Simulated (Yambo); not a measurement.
System: zincblende BAs, space group F-43m (No. 216), 2 atoms in the primitive cell; cubic a = 4.777 Å. Starting point: PBE, PseudoDojo 0.4.1 SR PBE standard, no spin polarisation, no spin-orbit coupling, 8×8×8 k mesh, 1143 eV cutoff, fixed occupations (Yambo 5.3.0). Many-body step: G0W0 with frequency dependence of W plasmon pole, bands in the response 69, bands in the self-energy 69, cutoff of the response matrix 8 Ry and cutoff of exchange and Vxc 84 Ry.

In PBE the smallest gap over these k points is 1.21 eV, with direct gaps of 3.29 eV at Γ and 4.93 eV at (0.00, 0.38, 0.38).

What does G0W0 give?

Over the k points that were corrected, the smallest gap goes from 1.21 eV in PBE (Γ to (0.00, 0.38, 0.38)) to 2.13 eV in G0W0 (Γ to (0.00, 0.38, 0.38)), a change of +0.92 eV (+76 %). Counted from the valence top, the lowest empty level moves by +0.72 eV at Γ and +0.92 eV at (0.00, 0.38, 0.38): a spread of 0.20 eV on a mean of 0.82 eV, so one scissor shift describes this level only roughly. The top filled level also moves against the valence top, by −0.30 eV at (0.00, 0.38, 0.38). The quasiparticle weight (renormalisation factor) lies between 0.79 and 0.81 for the top filled and first empty levels.

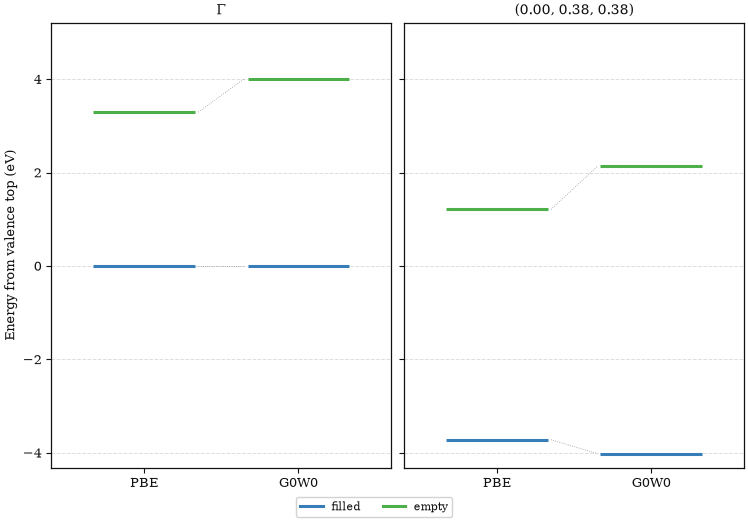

Levels at Γ and (0.00, 0.38, 0.38) in PBE and in G0W0, each set counted from its own valence top. Only the states that were corrected are drawn, so degenerate partners can be missing.

```csv
k point,PBE direct gap (eV),G0W0 direct gap (eV)
Γ,3.29,4.01
"(0.00, 0.38, 0.38)",4.93,6.15
```

The potentials hold a filled d shell without the s and p states of that shell, which can shift GW and Hartree-Fock gaps by tenths of an eV. The screening block or the number of bands is too small for a converged GW gap. Spin-orbit coupling is left out, which matters for As. Bands, cutoffs and mesh are finite, so these values aren't at the basis limit.

A run of the Yambo calculation behind this (2 atoms in its input) took 23 min of wall time on one thread of Intel Xeon Platinum 8488C (Sapphire Rapids). The host was shared, so the time is rough. The ground-state run before it isn't counted.
